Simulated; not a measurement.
**SiNi: which magnetic order is lowest**

Does SiNi prefer parallel or opposed moments?

Method: PBE; plane-wave spin-polarised DFT, collinear, default PAW files, self-consistent single point.

## (1) Set-up

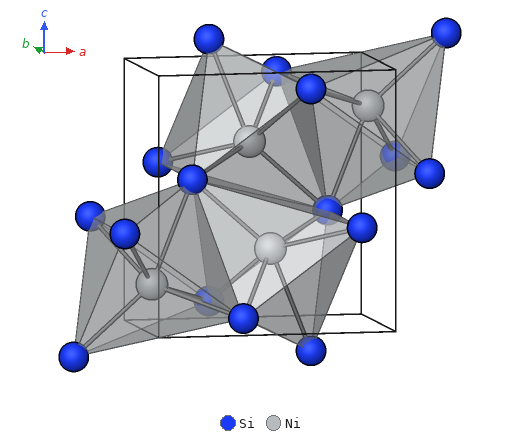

The cell as given, slightly off an axis (silicon blue, nickel light grey). Some periodic images of atoms are drawn too.

## (2) Run 1 (ferro ++++)

The density is converged from the given moments; the state reached depends on that start.

All moments start parallel, the simplest order.

The input, input.yaml:

```yaml
crystal:
  lattice:
    - [5.1731, 0.0, 0.0]
    - [0.0, 3.3381, 0.0]
    - [0.0, 0.0, 5.6049]
  atoms:
    - { symbol: Si, position: [0.32128, 0.75, 0.0825] }
    - { symbol: Si, position: [0.17872, 0.25, 0.5825] }
    - { symbol: Si, position: [0.82128, 0.75, 0.4175] }
    - { symbol: Si, position: [0.67872, 0.25, 0.9175] }
    - { symbol: Ni, position: [0.00779, 0.25, 0.18752], spin: 1.0 }
    - { symbol: Ni, position: [0.49221, 0.75, 0.68752], spin: 1.0 }
    - { symbol: Ni, position: [0.50779, 0.25, 0.31248], spin: 1.0 }
    - { symbol: Ni, position: [0.99221, 0.75, 0.81248], spin: 1.0 }
magnetization:
  spin_polarized: true
kpoints:
  mp_grid: { grid: [10, 14, 8] }
hamiltonian:
  xc: pbe
scf:
  occupations: { method: fermi_dirac, width: 0.05 }
  lower_state_search: "off"
checkpoint:
  write: ground.run
  compress: false
  write_wavefunctions: false
  write_every: 100000
```

On the command line:

```sh
dft run input.yaml --threads 4 --pin off --max-ram 8192MiB --backend cpu --events-out ev --progress --plain --runs-dir out
```

Numbers of over 12 decimals in the logs are rounded to 6 here.

Log:

```text
Engine: dft, aarch64-unknown-linux-gnu
Pseudopotentials: kind: paw
Pseudopotential: Si, paw, valence charge 4, recommended cutoff 420 eV (normal), Si.paw
Pseudopotential: Ni, paw, valence charge 18, recommended cutoff 420 eV (normal), Ni.paw
Functional definition: PBE
  parameter kappa = 0.804
  parameter beta = 0.066725
  exchange = pbe_x(kappa = kappa, mu = beta*pi^2/3)
  correlation = pbe_c(beta = beta)
Crystal: 8 atoms, lattice volume = 96.787 Å³
Basis set: ecut = 420 eV, 1905 PW (Γ)
Bands: 56, of which v1, the nominal top of the filled ones, is band 44 counted from 1 (43 counted from 0)
Symmetry: 8 space group operations
Space group: Pnma (ITA 62), of the structure as read, at distance tolerance 4.6e-5 Å
Magnetic group: BNS 62.441 (UNI 539), of the structure as read, at distance tolerance 4.6e-5 Å
k-points: 240 of 1120
Non-local potential: Si, projectors of the file, l = 0: 2, l = 1: 2, l = 2: 2
Non-local potential: Ni, projectors of the file, l = 0: 3, l = 1: 2, l = 2: 3, l = 3: 1
PAW form: soft (Blöchl's): semilocal exchange-correlation on the pseudo side does not see the compensation charge
PAW one-centre angular grid: Si, 110 points (default); XC on 64 Gauss nodes
PAW one-centre angular grid: Ni, 590 points (default); XC on 64 Gauss nodes
Initial density: superposition of atomic densities (chi_scale 0.1, normalization cell)
Starting moments: Σ|m| = 4 μB on 4 of 8 sites
Initial wavefunctions: pseudopotential atomic-orbital guess
Functional: x = pbe(κ = 0.804, μ = 0.219515), c = pbe(β = 0.066725)
SCF iter   1: F=—  HF=-25907.072550 eV  |F-HF|=—  |Δ(HF+E_count)|=         —  Δρ=1.19e-1 (↑3.54e-2 ↓1.19e-1)  dr2=9.42e0  dr2_m=4.66e0  M=0.419 μB ∫|m|=1.010 μB  β_m=0.30  ethr=3.10e-3  ⟨swp⟩=6.4  Hψ=101712  notcnv=0  defer=96
preconditioner: auto → Kerker (q_TF=auto, 2.685 Å⁻¹)  [metal: Δε(μ)=0.009 eV  Ē_g=8.472 eV  σ=0.050 eV  W_gap=0.05  n_scr=38 (ndim 8)  ℏωp=28.2 eV  f_vac=0.000  D(μ)=1.86/eV (n_scr^D=8)]
spin=Collinear: Kerker preconditioning applied to the charge; magnetization (m = ρ↑ − ρ↓) channel mixes plain (no charge-response kernel on spin).
SCF iter   2: F=—  HF=-25906.436483 eV  |F-HF|=—  |Δ(HF+E_count)|=   6.36e-1  Δρ=6.30e-2 (↑6.30e-2 ↓4.68e-2)  dr2=1.28e0  dr2_m=2.37e0  M=0.419 μB ∫|m|=0.966 μB  β_m=0.30  ethr=3.10e-3  ⟨swp⟩=2.6  Hψ=45342  notcnv=0  defer=1940
SCF iter   3: F=—  HF=-25906.307382 eV  |F-HF|=—  |Δ(HF+E_count)|=   1.29e-1  Δρ=5.03e-2 (↑3.60e-2 ↓5.03e-2)  dr2=1.29e0  dr2_m=1.49e0  M=0.296 μB ∫|m|=0.766 μB  β_m=0.30  ethr=1.45e-3  ⟨swp⟩=2.7  Hψ=43295  notcnv=0  defer=1877
SCF iter   4: F=—  HF=-25906.013144 eV  |F-HF|=—  |Δ(HF+E_count)|=   2.94e-1  Δρ=3.93e-2 (↑3.93e-2 ↓2.18e-2)  dr2=2.34e-1  dr2_m=8.18e-1  M=0.278 μB ∫|m|=0.685 μB  β_m=0.30  ethr=1.45e-3  ⟨swp⟩=2.5  Hψ=44436  notcnv=0  defer=1866
SCF iter   5: F=—  HF=-25906.068201 eV  |F-HF|=—  |Δ(HF+E_count)|=   5.51e-2  Δρ=2.85e-2 (↑2.85e-2 ↓2.01e-2)  dr2=5.78e-2  dr2_m=5.20e-1  M=0.212 μB ∫|m|=0.557 μB  β_m=0.30  ethr=2.66e-4  ⟨swp⟩=2.1  Hψ=33356  notcnv=0  defer=1844
SCF iter   6: F=—  HF=-25906.097586 eV  |F-HF|=—  |Δ(HF+E_count)|=   2.94e-2  Δρ=1.94e-2 (↑1.89e-2 ↓1.94e-2)  dr2=7.80e-4  dr2_m=3.26e-1  M=0.164 μB ∫|m|=0.456 μB  β_m=0.30  ethr=6.56e-5  ⟨swp⟩=2.5  Hψ=44598  notcnv=0  defer=1844
SCF iter   7: F=—  HF=-25906.118039 eV  |F-HF|=—  |Δ(HF+E_count)|=   2.05e-2  Δρ=1.67e-2 (↑1.39e-2 ↓1.67e-2)  dr2=4.21e-3  dr2_m=2.07e-1  M=0.128 μB ∫|m|=0.373 μB  β_m=0.30  ethr=8.86e-7  ⟨swp⟩=2.1  Hψ=44481  notcnv=0  defer=1844
SCF iter   8: F=—  HF=-25906.134271 eV  |F-HF|=—  |Δ(HF+E_count)|=   1.62e-2  Δρ=1.29e-2 (↑1.13e-2 ↓1.29e-2)  dr2=1.81e-3  dr2_m=1.31e-1  M=0.101 μB ∫|m|=0.306 μB  β_m=0.30  ethr=8.86e-7  ⟨swp⟩=2.0  Hψ=49953  notcnv=0  defer=1842
Mixer restart at iter 8: flushing history
spin-set hold released at iteration 8 (site moments contracting): the magnetisation degrees of freedom join the quasi-Newton model from the next iteration; the mixer history was flushed
SCF iter   9: F=—  HF=-25906.142017 eV  |F-HF|=—  |Δ(HF+E_count)|=   7.75e-3  Δρ=1.01e-2 (↑9.29e-3 ↓1.01e-2)  dr2=4.76e-4  dr2_m=8.30e-2  M=0.080 μB ∫|m|=0.251 μB  β_m=0.56  ethr=8.86e-7  ⟨swp⟩=2.1  Hψ=36524  notcnv=0  defer=1824
SCF iter  10: F=—  HF=-25906.156317 eV  |F-HF|=—  |Δ(HF+E_count)|=   1.43e-2  Δρ=3.34e-3 (↑1.75e-4 ↓3.34e-3)  dr2=7.09e-3  dr2_m=2.40e-3  M=0.012 μB ∫|m|=0.056 μB  β_m=0.48  ethr=5.41e-7  ⟨swp⟩=3.0  Hψ=54039  notcnv=0  defer=1822
SCF iter  11: F=—  HF=-25906.155680 eV  |F-HF|=—  |Δ(HF+E_count)|=   6.37e-4  Δρ=7.54e-4 (↑7.54e-4 ↓4.25e-4)  dr2=6.22e-4  dr2_m=9.13e-5  M=0.000 μB ∫|m|=0.021 μB  β_m=0.68  ethr=5.41e-7  ⟨swp⟩=2.4  Hψ=51478  notcnv=0  defer=1803
SCF iter  12: F=—  HF=-25906.155843 eV  |F-HF|=—  |Δ(HF+E_count)|=   1.63e-4  Δρ=5.50e-4 (↑5.50e-4 ↓2.95e-4)  dr2=4.15e-4  dr2_m=2.52e-5  M=0.001 μB ∫|m|=0.011 μB  β_m=0.84  ethr=5.41e-7  ⟨swp⟩=1.0  Hψ=25242  notcnv=0  defer=1803
SCF iter  13: F=—  HF=-25906.155835 eV  |F-HF|=—  |Δ(HF+E_count)|=   7.47e-6  Δρ=3.44e-5 (↑3.44e-5 ↓2.11e-5)  dr2=2.05e-6  dr2_m=8.65e-8  M=0.000 μB ∫|m|=0.001 μB  β_m=0.77  ethr=4.72e-7  ⟨swp⟩=1.5  Hψ=29081  notcnv=0  defer=1803
SCF iter  14: F=—  HF=-25906.155832 eV  |F-HF|=—  |Δ(HF+E_count)|=   2.81e-6  Δρ=3.25e-5 (↑1.86e-5 ↓3.25e-5)  dr2=1.51e-6  dr2_m=7.30e-8  M=0.000 μB ∫|m|=0.001 μB  β_m=0.88  ethr=2.33e-9  ⟨swp⟩=2.7  Hψ=44679  notcnv=0  defer=1803
SCF iter  15: F=—  HF=-25906.155832 eV  |F-HF|=—  |Δ(HF+E_count)|=   3.24e-8  Δρ=1.01e-5 (↑5.69e-6 ↓1.01e-5)  dr2=1.43e-7  dr2_m=6.88e-9  M=0.000 μB ∫|m|=0.000 μB  β_m=0.81  ethr=1.72e-9  ⟨swp⟩=1.7  Hψ=29240  notcnv=0  defer=1803
iter 16 did not close the SCF: its close was put off for a magnetic moment that had not settled (scf_convergence_deferred on its scf_iter line)
SCF iter  16: F=-25906.155832 eV  HF=-25906.155832 eV  |F-HF|=4.19e-9  |Δ(HF+E_count)|=   3.14e-9  Δρ=1.78e-6 (↑1.30e-6 ↓1.78e-6)  dr2=5.64e-9  dr2_m=1.36e-10  M=0.000 μB ∫|m|=0.000 μB  β_m=0.90  ethr=1.14e-10  ⟨swp⟩=2.3  Hψ=50643  notcnv=0
SCF iter  17: F=-25906.155832 eV  HF=-25906.155832 eV  |F-HF|=3.64e-12  |Δ(HF+E_count)|=  3.64e-12  Δρ=9.61e-8 (↑9.61e-8 ↓8.83e-8)  dr2=2.98e-11  dr2_m=2.01e-12  M=0.000 μB ∫|m|=0.000 μB  ethr=6.41e-12  ⟨swp⟩=1.7  Hψ=66223  notcnv=0
WARN: the starting moments were not kept: the SCF closed with an absolute magnetisation of 3.4e-6 μB, where they sum to 4 μB in size (4 sites). That is at most 0.1 of that sum. Measured as dr2_m measures the in/out step, that magnetisation stands 1.6e-12 eV from none, at or under the dr2_threshold of 1.0e-7 eV: it is no larger than a step whose dr2_m would equal this threshold. The system may hold no moment; this SCF [...]
SCF 1 converged in 17 iterations: F = -25906.155832 eV  dr2 = 2.98e-11
  greatest PAW one-centre occupation: 1.000 electrons in one spin orbital (limit 2), on the Ni atom at site 6 (counted from 0), in its partial waves of l = 1
SCF converged after 17 iterations
Magnetization: 0.0000 μB (44.0000 up, 44.0000 down)
Absolute magnetization: 0.0000 μB (∫|ρ↑−ρ↓|, with the PAW one-centre terms)
Spin contamination: 0.0000 ħ² per cell (⟨S²⟩ above its minimum at these occupations)
Per-site moments (μB) at R_I (Å): [(-1.1144628569721215e-7, 0.939591), (-1.1144628574863539e-7, 0.939591), (-1.1144628577790908e-7, 0.939591), (-1.1144628573190597e-7, 0.939591), (2.7569079236416473e-7, 0.939591), (2.756907923533512e-7, 0.939591), (2.7569079211299834e-7, 0.939591), (2.756907922861758e-7, 0.939591)]
Free energy (F): -25906.155832 eV
Harris-Foulkes:  -25906.155832 eV  (|F-HF|=3.64e-12)
Internal energy: -25906.139474 eV  (E = F + TS)
E sigma→0 (E₀):  -25906.147653 eV
Entropy (-TS):   -0.016359 eV (-2.045 meV/atom)
Fermi energy:    14.752018 eV
--- Per-component energies (eV) ---
  E_band       = -1302.359304
  E_kinetic    = 1310.711449
  E_local      = -17841.811972  (includes V_loc(G=0)·N_el)
  E_nonlocal   = 2636.289861
  E_hartree    = 7669.689082
  E_xc         = -569.550323
  E_vxc        = -637.457265  (∫ρ·V_xc dr)
  E_paw        = -8568.354281  (= ΣΔE_a)
  E_vpaw       = -2109.471558  (= ΣTr[D̂ρ^β])
  E_aug_tail   = 0.002252  (compensation charges beyond the density's cutoff)
  E_ewald      = -10543.115540
  E_smearing   = -0.016359  (= −TS)
  E_closure    = 0.000000  (closes the sum)
  Σ components = -25906.155832   (vs F -25906.155832, Δ=0.00e0)
```

Elapsed: 62 s, on 4 threads of Arm Neoverse V1, shared host; peak memory 1.7 GiB; 4 min of CPU time.

The column dr2 measures how far the density is from self-consistency, as an energy; F and HF (Harris–Foulkes) agree once it is small.

The site moment vanishes on all atoms.

The run ends non-magnetic by the rule used here (no moment over 0.15 μB; the largest is 0.000).

## (3) Order 2, typed as antiferro ++−−

Now an order with opposed moments, at the same cutoff and smearing.

input.yaml, as its differences from that of step 2:

```diff
@@ -12,4 +12,4 @@
     - { symbol: Ni, position: [0.49221, 0.75, 0.68752], spin: 1.0 }
-    - { symbol: Ni, position: [0.50779, 0.25, 0.31248], spin: 1.0 }
-    - { symbol: Ni, position: [0.99221, 0.75, 0.81248], spin: 1.0 }
+    - { symbol: Ni, position: [0.50779, 0.25, 0.31248], spin: -1.0 }
+    - { symbol: Ni, position: [0.99221, 0.75, 0.81248], spin: -1.0 }
 magnetization:
```

Log:

```text
[...]
Crystal: 8 atoms, lattice volume = 96.787 Å³
Basis set: ecut = 420 eV, 1905 PW (Γ)
Bands: 56, of which v1, the nominal top of the filled ones, is band 44 counted from 1 (43 counted from 0)
Symmetry: 4 space group operations
[...]
k-points: 240 of 1120 (time reversal used)
[...]
Starting moments: Σ|m| = 4 μB on 4 of 8 sites
Starting magnetic order: antiferromagnet; an inversion exchanges its spin sublattices: spin-degenerate at every k-point
[...]
SCF iter   1: F=—  HF=-25907.118635 eV  |F-HF|=—  |Δ(HF+E_count)|=         —  Δρ=8.50e-2 (↑8.50e-2 ↓8.50e-2)  dr2=9.35e0  dr2_m=4.25e0  M=0.000 μB ∫|m|=0.977 μB  β_m=0.30  ethr=3.10e-3  ⟨swp⟩=5.7  Hψ=99312  notcnv=0  defer=258
[...]
SCF iter  18: F=-25906.155832 eV  HF=-25906.155832 eV  |F-HF|=2.80e-10  |Δ(HF+E_count)|=   3.50e-9  Δρ=5.89e-7 (↑4.40e-7 ↓5.89e-7)  dr2=5.25e-10  dr2_m=4.82e-11  M=-0.000 μB ∫|m|=0.000 μB  ethr=1.74e-12  ⟨swp⟩=1.5  Hψ=75282  notcnv=0
[...]
SCF 1 converged in 18 iterations: F = -25906.155832 eV  dr2 = 5.25e-10
[...]
SCF converged after 18 iterations
Magnetization: -0.0000 μB (44.0000 up, 44.0000 down)
Absolute magnetization: 0.0000 μB (∫|ρ↑−ρ↓|, with the PAW one-centre terms)
[...]
Per-site moments (μB) at R_I (Å): [(6.385719764210472e-8, 0.939591), (6.385719739740922e-8, 0.939591), (-3.5596550740837773e-9, 0.939591), (-3.5596550180910812e-9, 0.939591), (1.072552473373771e-6, 0.939591), (1.0725524734457007e-6, 0.939591), (-1.345934847374426e-6, 0.939591), (-1.3459348471763048e-6, 0.939591)]
Free energy (F): -25906.155832 eV
[...]
Internal energy: -25906.139474 eV  (E = F + TS)
E sigma→0 (E₀):  -25906.147653 eV
Entropy (-TS):   -0.016359 eV (-2.045 meV/atom)
Fermi energy:    14.752021 eV
[...]
```

Elapsed: 2.1 min, on 4 threads; peak memory 1.8 GiB.

The site moment vanishes on all atoms.

The run ends non-magnetic by the rule used here (no moment over 0.15 μB; the largest is 0.000).

## (4) Outcome

| Item | Value |
| --- | --- |
| lowest state found | non-magnetic |
| starts that kept a moment | 0 of 2 |

**Reading.** None of the 2 starts keeps a moment, so these runs find no magnetism at this level; orders in larger cells may still exist. The runs' energies spread over under 0.001 meV an atom.

What this leaves open: Only free energies at a smearing of 0.05 eV are compared; with states at the Fermi level the differences shift at zero width. Only 1 distinct collinear end states were compared; further patterns, canted and longer-period orders are not in the ranking. The cell is a database entry; whether it is the phase that this substance takes at low temperature was not checked, so the results belong to this structure alone. The program's own search for lower states was off in the run that this rests on.

[Logs and program files are shortened in this print: banners, set-up blocks, solver, clock and traceback lines can be left out without a mark of their own.]

[Logs are printed without paths, hosts, clocks, repeated set-up lines and the standing remarks that a program may print on its own settings, such as how far it seeks lower states.]

[Hosts, paths, dates, database ids (printed as entryN), source tags and the programs' standing remarks are cut or masked in the printed files.]

[Where a cell is said to come from a database of computed structures, the database is the Materials Project.]
